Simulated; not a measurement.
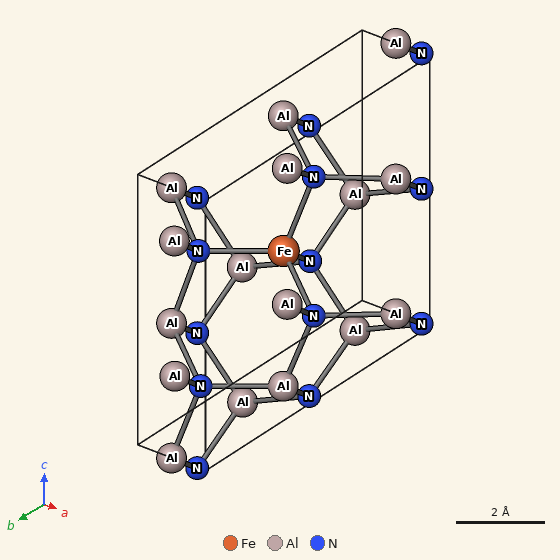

This ball-and-stick model is shown from a general direction. Lines trace the edges of the supercell. The host is AlN, in a cell of 16 sites, and the cell is neutral.

Identify the point defect.

Iron on an aluminium site (a substitutional impurity). It is bonded to four N in a tetrahedral arrangement at about 2.0 Å.

The numbers come from DFT PBE, scalar-relativistic, plane waves, PAW, using plane-wave cutoff 420 eV, a 2×2×2 grid in reciprocal space, Gaussian smearing of 0.01 eV, collinear spins.

Is the defect magnetic?

Yes, a net moment of 5.0 μB per cell in this solution.

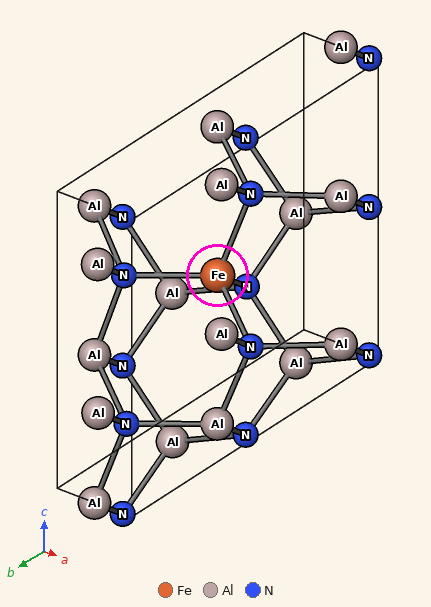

The same cell with a ring at the defect's site.

The atoms were relaxed in the host's cell with the program, DFT PBE, scalar-relativistic, plane waves, PAW.

The PBE relaxation behind this (16 atoms in its input) took 11 s of wall time on 4 threads of Intel Xeon at 2.7 GHz, with a peak memory of 0.67 GiB. The machine was shared, so the time is rough. The program was a development build.
